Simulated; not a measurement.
# AlN: a line through a two-coordinate scan, part 2 of 2

One line of a two-coordinate grid on AlN (P6_3/mmc, No. 194; 8 atoms in the cell): amplitude of mode 5 (275 cm⁻¹) is varied, at amplitude of mode 4 (170 cm⁻¹) = −0.150 Å.

DFT LDA, scalar-relativistic, plane waves, PAW. Earlier steps stand in the parts before.

### Step 6. Grid point (−0.150 Å, −0.080 Å)

The input, input.yaml:

```yaml
crystal:
  lattice:
    - [-3.2758593877, 0.0, 0.0]
    - [0.0, 0.0, -4.1006874301]
    - [0.0, -5.6739548979, 0.0]
  atoms:
    - { symbol: Al, position: [0.5456674058, 0.2694113795, 0.1666666667] }
    - { symbol: Al, position: [0.9543325942, 0.2305886205, 0.6666666667] }
    - { symbol: Al, position: [1.0456674058, 0.7694113795, 0.3333333333] }
    - { symbol: Al, position: [0.4543325942, 0.7305886205, 0.8333333333] }
    - { symbol: "N", position: [0.5444373168, 0.7515167338, 0.1666666667] }
    - { symbol: "N", position: [0.9555626832, 0.7484832662, 0.6666666667] }
    - { symbol: "N", position: [1.0444373168, 0.2515167338, 0.3333333333] }
    - { symbol: "N", position: [0.4555626832, 0.2484832662, 0.8333333333] }
basis:
  ecutwfc: 520.0
kpoints:
  mp_grid: { grid: [8, 6, 4] }
hamiltonian:
  xc: lda
  pseudopotentials: { kind: paw, paw: { folder: soft_1 } }
scf:
  occupations: { method: gaussian, width: 0.05 }
output:
  forces: true
  stress: true
  eigenvalues: true
```

Started as:

```
> dft run input.yaml --threads 2 --pin off --max-ram 4096MiB --backend cpu --events-out ev --progress --plain --runs-dir out
```

The program printed, shortened:

```text
Warning: <dir> the record states the generating functional pbe (its physics header spells it `PBE`), which answers neither for hamiltonian.xc's functional nor for the lda family's — results may be inconsistent (PPs are generated against a specific XC)
[...]
Warning: RAYON_NUM_THREADS=2 ignored (pool sized by the plan → 2); use --threads N
[...]
Pseudopotentials: kind: paw
Pseudopotential: Al, paw, valence charge 3, recommended cutoff 420 eV (normal), <dir>
Pseudopotential: N, paw, valence charge 5, recommended cutoff 420 eV (normal), <dir>
Functional definition: SPW92
[...]
Crystal: 8 atoms, lattice volume = 76.220 Å³
Basis set: ecut = 520 eV, 2055 PW (Γ)
Bands: 24, of which v1, the nominal top of the filled ones, is band 16 counted from 1 (15 counted from 0)
Symmetry: 4 space group operations
Space group: P21/c (ITA 14), of the structure as read, at distance tolerance 4.2e-5 Å
k-points: 78 of 192
[...]
SCF iter   1: F=—  HF=-3564.307354 eV  |F-HF|=—  |Δ(HF+E_count)|=         —  Δρ=1.37e-1  dr2=1.73e1  ethr=3.10e-3  ⟨swp⟩=7.1  Hψ=9989  notcnv=0  defer=2
[...]
SCF iter   7: F=-3558.426916 eV  HF=-3558.426916 eV  |F-HF|=1.28e-9  |Δ(HF+E_count)|=   2.27e-8  Δρ=1.68e-6  dr2=1.81e-9  ethr=2.05e-10  ⟨swp⟩=2.0  Hψ=5984  notcnv=0
[...]
SCF converged after 7 iterations
Free energy (F): -3558.426916 eV
[...]
E sigma→0 (E₀):  -3558.426916 eV
Fermi energy:    10.910552 eV
[...]
--- Forces (eV/Å), atoms counted from 1 ---
  atom   1  Al     0.42977341     0.12184736     0.60994642
  atom   2  Al    -0.42977341     0.12184736    -0.60994642
  atom   3  Al     0.42977341    -0.12184736     0.60994642
  atom   4  Al    -0.42977341    -0.12184736    -0.60994642
  atom   5  N      0.24087139     0.26055330     0.00091877
  atom   6  N     -0.24087139     0.26055330    -0.00091877
  atom   7  N      0.24087139    -0.26055330     0.00091877
  atom   8  N     -0.24087139    -0.26055330    -0.00091877
[...]
--- Stress (GPa, compression-positive) ---
       -1.907661       0.000000      -0.694749
        0.000000      -0.794947       0.000000
       -0.694750       0.000000       0.810450
  P = ⅓ Tr σ = -0.6307 GPa (-6.307 kbar)
--- Band table (eV; the first three rows and the last of 78) ---
[... band rows left out ...]
[...]
```

It took 12 s on 2 threads of Arm Neoverse N1, shared host; peak memory 0.41 GiB.

Energy on the map's scale: 0.29 eV.

### Step 7. Grid point (−0.150 Å, −0.040 Å)

The input, input.yaml:

```yaml
crystal:
  lattice:
    - [-3.2758593877, 0.0, 0.0]
    - [0.0, 0.0, -4.1006874301]
    - [0.0, -5.6739548979, 0.0]
  atoms:
    - { symbol: Al, position: [0.5456674058, 0.2597056898, 0.1666666667] }
    - { symbol: Al, position: [0.9543325942, 0.2402943102, 0.6666666667] }
    - { symbol: Al, position: [1.0456674058, 0.7597056898, 0.3333333333] }
    - { symbol: Al, position: [0.4543325942, 0.7402943102, 0.8333333333] }
    - { symbol: "N", position: [0.5444373168, 0.7507583669, 0.1666666667] }
    - { symbol: "N", position: [0.9555626832, 0.7492416331, 0.6666666667] }
    - { symbol: "N", position: [1.0444373168, 0.2507583669, 0.3333333333] }
    - { symbol: "N", position: [0.4555626832, 0.2492416331, 0.8333333333] }
basis:
  ecutwfc: 520.0
kpoints:
  mp_grid: { grid: [8, 6, 4] }
hamiltonian:
  xc: lda
  pseudopotentials: { kind: paw, paw: { folder: soft_1 } }
scf:
  occupations: { method: gaussian, width: 0.05 }
output:
  forces: true
  stress: true
  eigenvalues: true
  write_density: true
  write_potential: true
  elf: true
  volumetric_format: npy
```

Started as:

```
> dft run input.yaml --threads 2 --pin off --max-ram 4096MiB --backend cpu --events-out ev --progress --plain --runs-dir out
```

The program printed, shortened:

```text
Warning: <dir> the record states the generating functional pbe (its physics header spells it `PBE`), which answers neither for hamiltonian.xc's functional nor for the lda family's — results may be inconsistent (PPs are generated against a specific XC)
[...]
Warning: RAYON_NUM_THREADS=2 ignored (pool sized by the plan → 2); use --threads N
[...]
[... 4 set-up lines as earlier in the session ...]
[...]
Crystal: 8 atoms, lattice volume = 76.220 Å³
Basis set: ecut = 520 eV, 2055 PW (Γ)
Bands: 24, of which v1, the nominal top of the filled ones, is band 16 counted from 1 (15 counted from 0)
[... 2 set-up lines as earlier in the session ...]
k-points: 78 of 192
[...]
SCF iter   1: F=—  HF=-3564.348807 eV  |F-HF|=—  |Δ(HF+E_count)|=         —  Δρ=1.37e-1  dr2=1.72e1  ethr=3.10e-3  ⟨swp⟩=7.3  Hψ=9985  notcnv=0  defer=4
[...]
SCF iter   7: F=-3558.498679 eV  HF=-3558.498679 eV  |F-HF|=1.61e-9  |Δ(HF+E_count)|=   1.74e-8  Δρ=1.75e-6  dr2=2.17e-9  ethr=1.56e-10  ⟨swp⟩=5.0  Hψ=9832  notcnv=0
[...]
SCF converged after 7 iterations
Free energy (F): -3558.498679 eV
[...]
E sigma→0 (E₀):  -3558.498679 eV
Fermi energy:    10.925548 eV
[...]
--- Forces (eV/Å), atoms counted from 1 ---
  atom   1  Al     0.43851232     0.18281141     0.29537894
  atom   2  Al    -0.43851232     0.18281141    -0.29537894
  atom   3  Al     0.43851232    -0.18281141     0.29537894
  atom   4  Al    -0.43851232    -0.18281141    -0.29537894
  atom   5  N      0.23791926     0.25332156     0.00842142
  atom   6  N     -0.23791926     0.25332156    -0.00842142
  atom   7  N      0.23791926    -0.25332156     0.00842142
  atom   8  N     -0.23791926    -0.25332156    -0.00842142
[...]
--- Stress (GPa, compression-positive) ---
       -1.646100       0.000000      -0.345061
        0.000000      -0.779430       0.000000
       -0.345061       0.000000      -1.028944
  P = ⅓ Tr σ = -1.1515 GPa (-11.515 kbar)
--- Band table (eV; the first three rows and the last of 78) ---
[... band rows left out ...]
[...]
```

It took 16 s on 2 threads of Arm Neoverse N1, shared host; peak memory 0.42 GiB.

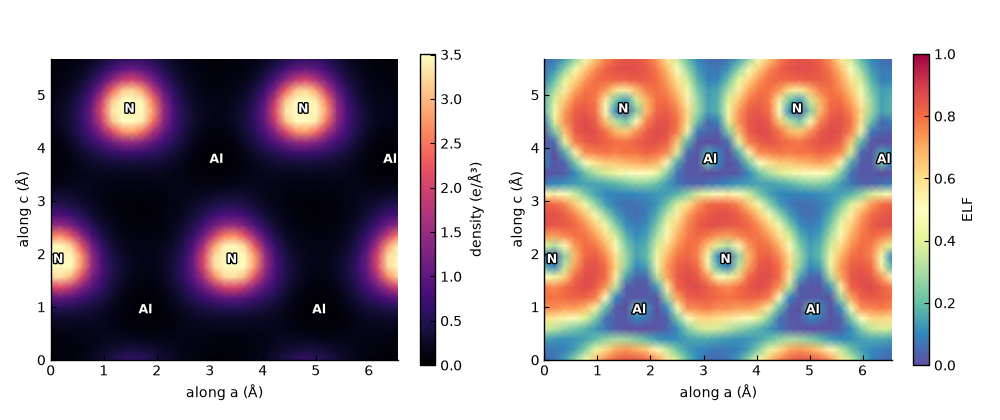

Density (left) and ELF (right) in a lattice plane of the grid's cell (edges 3.28 and 5.67 Å, at 0.240 of the third edge), which holds Al and N. Only atoms in the plane are labelled. Both are smooth fields of the valence electrons: close to the nuclei they are not physical.

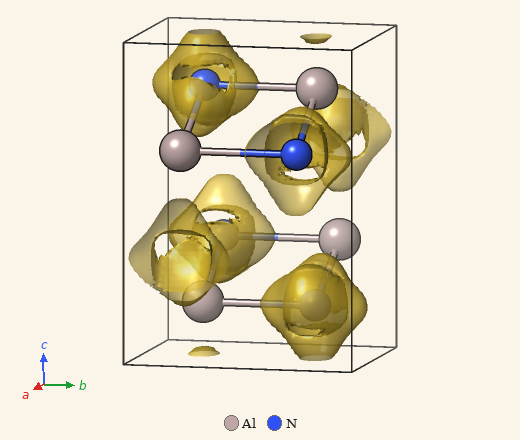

Surface of ELF = 0.80, drawn in one cell.

Maxima of ELF outside the ion cores: 0.87 on the N–Al line, 0.8 Å from N; 0.86 in the shell around N, 0.7 Å from N.

Energy on the map's scale: 0.22 eV.

### Step 8. Grid point (−0.150 Å, 0.000 Å)

The input, input.yaml:

```yaml
crystal:
  lattice:
    - [-3.2758593877, 0.0, 0.0]
    - [0.0, 0.0, -4.1006874301]
    - [0.0, -5.6739548979, 0.0]
  atoms:
    - { symbol: Al, position: [0.5456674058, 0.25, 0.1666666667] }
    - { symbol: Al, position: [0.9543325942, 0.25, 0.6666666667] }
    - { symbol: Al, position: [1.0456674058, 0.75, 0.3333333333] }
    - { symbol: Al, position: [0.4543325942, 0.75, 0.8333333333] }
    - { symbol: "N", position: [0.5444373168, 0.75, 0.1666666667] }
    - { symbol: "N", position: [0.9555626832, 0.75, 0.6666666667] }
    - { symbol: "N", position: [1.0444373168, 0.25, 0.3333333333] }
    - { symbol: "N", position: [0.4555626832, 0.25, 0.8333333333] }
basis:
  ecutwfc: 520.0
kpoints:
  mp_grid: { grid: [8, 6, 4] }
hamiltonian:
  xc: lda
  pseudopotentials: { kind: paw, paw: { folder: soft_1 } }
scf:
  occupations: { method: gaussian, width: 0.05 }
output:
  forces: true
  stress: true
  eigenvalues: true
```

Started as:

```
> dft run input.yaml --threads 2 --pin off --max-ram 4096MiB --backend cpu --events-out ev --progress --plain --runs-dir out
```

The program printed, shortened:

```text
Warning: <dir> the record states the generating functional pbe (its physics header spells it `PBE`), which answers neither for hamiltonian.xc's functional nor for the lda family's — results may be inconsistent (PPs are generated against a specific XC)
[...]
Warning: RAYON_NUM_THREADS=2 ignored (pool sized by the plan → 2); use --threads N
[...]
[... 4 set-up lines as earlier in the session ...]
[...]
Crystal: 8 atoms, lattice volume = 76.220 Å³
Basis set: ecut = 520 eV, 2055 PW (Γ)
Bands: 24, of which v1, the nominal top of the filled ones, is band 16 counted from 1 (15 counted from 0)
Symmetry: 8 space group operations
Space group: Pnma (ITA 62), of the structure as read, at distance tolerance 4.2e-5 Å
k-points: 60 of 192
[...]
SCF iter   1: F=—  HF=-3564.362333 eV  |F-HF|=—  |Δ(HF+E_count)|=         —  Δρ=1.36e-1  dr2=1.72e1  ethr=3.10e-3  ⟨swp⟩=7.3  Hψ=7568  notcnv=0  defer=1
[...]
SCF iter   7: F=-3558.522124 eV  HF=-3558.522124 eV  |F-HF|=7.42e-10  |Δ(HF+E_count)|=   9.45e-9  Δρ=1.39e-6  dr2=1.07e-9  ethr=8.55e-11  ⟨swp⟩=1.9  Hψ=4207  notcnv=0
[...]
SCF converged after 7 iterations
Free energy (F): -3558.522124 eV
[...]
E sigma→0 (E₀):  -3558.522124 eV
Fermi energy:    10.930556 eV
[...]
--- Forces (eV/Å), atoms counted from 1 ---
  atom   1  Al     0.44140658     0.20301356     0.00000000
  atom   2  Al    -0.44140658     0.20301356     0.00000000
  atom   3  Al     0.44140658    -0.20301356     0.00000000
  atom   4  Al    -0.44140658    -0.20301356     0.00000000
  atom   5  N      0.23692209     0.25088673     0.00000000
  atom   6  N     -0.23692209     0.25088673     0.00000000
  atom   7  N      0.23692209    -0.25088673     0.00000000
  atom   8  N     -0.23692209    -0.25088673     0.00000000
[...]
--- Stress (GPa, compression-positive) ---
       -1.558281       0.000000       0.000000
        0.000000      -0.772373       0.000000
        0.000000       0.000000      -1.640398
  P = ⅓ Tr σ = -1.3237 GPa (-13.237 kbar)
--- Band table (eV; the first three rows and the last of 60) ---
[... band rows left out ...]
[...]
```

It took 9.3 s on 2 threads of Arm Neoverse N1, shared host; peak memory 0.39 GiB.

On the map this point reads 0.20 eV.

### Step 9. The line in numbers

The summary covers parts 1 to 2.

```
amplitude of mode 5 (275 cm⁻¹), largest displacement (Å)  step  energy (eV)  slope (eV per Å)  pressure (GPa)  band gap on the k-mesh (eV)  largest force on an atom (eV/Å)
                                                  −0.199     3         0.85              −7.4            3.19                        3.517                             1.93
                                                  −0.159     –         0.60              −5.5            1.51                        3.530                             1.44
                                                  −0.119     4         0.42              −3.8            0.25                        3.537                             1.05
                                                  −0.080     6         0.29              −2.4           −0.63                        3.541                             0.76
                                                  −0.040     7         0.22              −1.2           −1.15                        3.543                             0.56
                                                   0.000     8         0.20               0.0           −1.32                        3.543                             0.49
                                                   0.040     –         0.22               1.2           −1.15                        3.543                             0.56
                                                   0.080     –         0.29               2.4           −0.63                        3.541                             0.76
                                                   0.119     –         0.42               3.8            0.25                        3.537                             1.05
                                                   0.159     –         0.60               5.5            1.51                        3.530                             1.44
                                                   0.199     –         0.85               7.4            3.19                        3.517                             1.93
```

Energies count from the relaxed high-symmetry cell. Rows without a step come from runs not printed here or follow by symmetry. Slopes come from the forces (and the stress, where the cell changes), not from differences of energies.

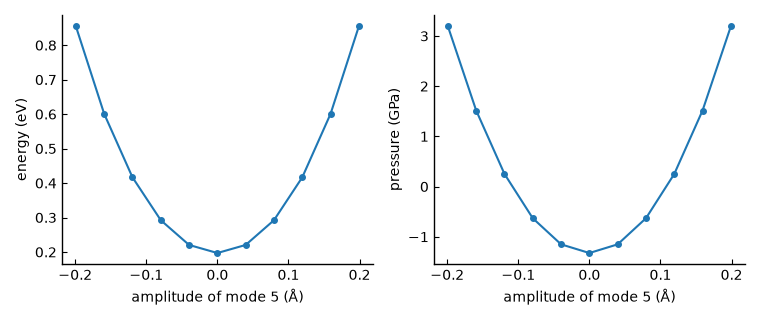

Energy and pressure along the line.

```csv
run,outcome
"step 5, run with ecutwfc left out (against step 4)",+1.7 meV/atom
```

In words: The lowest point computed on the line is at 0.000 Å, 0.20 eV from the zero. A fit to energies and slopes at the lowest point and its two neighbours puts the minimum at 0.0000 Å, with a curvature of about 29 eV per Å². The highest point computed, at −0.199 Å, lies 0.66 eV above the lowest. This is one cut through a surface in two coordinates; the map's lowest point lies off it.

The gaps are Kohn-Sham values of a semilocal functional, not quasiparticle or optical gaps. Such gaps usually fall short of the measured ones.
